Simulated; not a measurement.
# B2H2 (singlet): inputs that go wrong at distance B1–H3 = 1.677 Å

2 inputs are run for B2H2 (singlet) as typed; the log has to tell whether the result can be used and what must change.

The runs use an electronic-structure code, Gaussian basis; the settings change from run to run.

18 further runs of the same task are left out: 17 that didn't finish, 1 set aside as unsound or not needed.

**1. What is computed**

The geometry derives from a PBE0/def2-TZVP stationary point (not a proven minimum). One bond is set to the value named and the two fragments are kept rigid.

4 atoms, charge 0, spin multiplicity 1.

Atoms are counted from 1 here; the program's logs count them from 0.

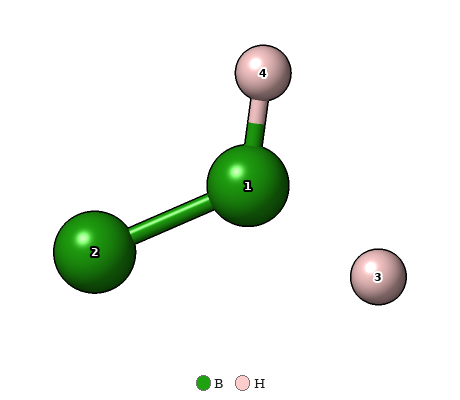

The geometry (boron green, hydrogen pink); atoms are numbered from 1 in the order of the file.

**2. Input 1**

Contents of in.yaml:

```yaml
crystal:
  periodic: [false, false, false]
  atoms:
    - {symbol: B, position_ang: [0.000000, -0.017412, 0.742298]}
    - {symbol: B, position_ang: [0.000000, -0.017412, -1.020166]}
    - {symbol: H, position_ang: [0.000000, 1.414917, 1.614515]}
    - {symbol: H, position_ang: [0.000000, -1.041397, 1.365854]}
basis:
  gaussian: {orbitals: 6-31G}
correlation: {method: fic_mrcisd_q, electrons: all, active_space: {window: {electrons: 2, orbitals: 2}, states: [{multiplicity: 1, weights: [1, 1]}], root: 2}}
scf: {lower_state_search: full}
```

Launch:

```
$ dft run in.yaml --threads 1 --pin off --events-out ev --progress --plain --max-ram 2393MiB
```

The log of the run:

```text
Error: the active space averages no state 2, counted from zero
```

It took 0.03 s on 1 thread of Arm Neoverse N1, shared host.

**Diagnosis.** The run was refused. The root asked for lies beyond the states averaged. To mend it, average more states or name a lower root.

**3. Input 2**

Contents of in.yaml:

```yaml
crystal:
  periodic: [false, false, false]
  atoms:
    - {symbol: B, position_ang: [0.000000, -0.017412, 0.742298]}
    - {symbol: B, position_ang: [0.000000, -0.017412, -1.020166]}
    - {symbol: H, position_ang: [0.000000, 1.414917, 1.614515]}
    - {symbol: H, position_ang: [0.000000, -1.041397, 1.365854]}
basis:
  gaussian: {orbitals: 6-31G}
magnetization: {spin_polarized: false, initial_magnetization: 6}
hamiltonian: {xc: {name: PBE}}
correlation: {method: ccsdt_q_b, electrons: outside_noble_gas, diis_vectors: 1}
accuracy: high
scf: {omitted_lower_state_checks: [cluster_reference]}
output: {forces: true}
```

The command is unchanged.

The log of the run, shortened:

```text
Functional definition: PBE
  name "PBE"
  cite "Perdew, Burke & Ernzerhof, Phys. Rev. Lett. 77, 3865 (1996) doi:10.1103/PhysRevLett.77.3865"
  parent pbe
[...]
540 factors; integrals over basis functions are off by at most 2.5e-9 eV
[...]
mean field -1365.53978384 eV, -50.1826614602 hartree, gradient 2.0e-8 eV, S^2 12.000000; 7 other end points of the search recorded, 0 dependent functions left out
2 core orbitals not correlated: weight in the atoms' cores, before any rotation towards them, 1.000 or more for the frozen orbitals, at most 0.000 for the correlated occupied ones
reference -1359.79593445 eV, -49.9715788882 hartree; 7, 1 occupied and 13, 19 virtual orbitals, 540 factors
second order -1.34041588 eV of doubles, -0.22104493 eV of singles
cycle   1  -1.90269492 eV  change   -3.4e-1 eV  update   6.1e-2
[...]
cycle  38  -2.15333362 eV  change   4.5e-10 eV  update  5.2e-10
perturbative correction -0.00146744 eV, -0.0000539275 hartree
[...]
Total energy: -1361.95073551 eV, -50.0507663667 hartree
Atom 0 at     0.000000    -0.017412     0.742298 Å, force    -0.000000    -0.238396     0.906184 eV/Å
Atom 1 at     0.000000    -0.017412    -1.020166 Å, force     0.000000     0.008841    -2.667869 eV/Å
Atom 2 at     0.000000     1.414917     1.614515 Å, force     0.000000     0.369908     0.823786 eV/Å
Atom 3 at     0.000000    -1.041397     1.365854 Å, force    -0.000000    -0.140354     0.937899 eV/Å
Dipole moment:     0.000000     0.142575     0.651187 e Å
Checks for a lower state left out: cluster_reference
```

Run time: 26 s. Hardware: 1 thread of Arm Neoverse N1, shared host.

Diagnosis: The run converged, which proves nothing about the input. Far too many unpaired electrons are asked for. Its energy belongs to the state of multiplicity 7, not to the singlet that was meant. Cure: set initial_magnetization to that of the wanted state.

**4. Summary**

| input | level | ended | cause | time |
| --- | --- | --- | --- | --- |
| 1 | MRCISD+Q(2,2)/6-31G | refused | the root asked for lies beyond the states averaged | 0.03 s |
| 2 | CCSDT(Q)/B/6-31G | converged | far too many unpaired electrons are asked for | 26 s |

1 refused, 1 converged. The input that converges on a wrong geometry or spin is the dangerous one: no error points at it, so geometry and ⟨S²⟩ have to be checked.
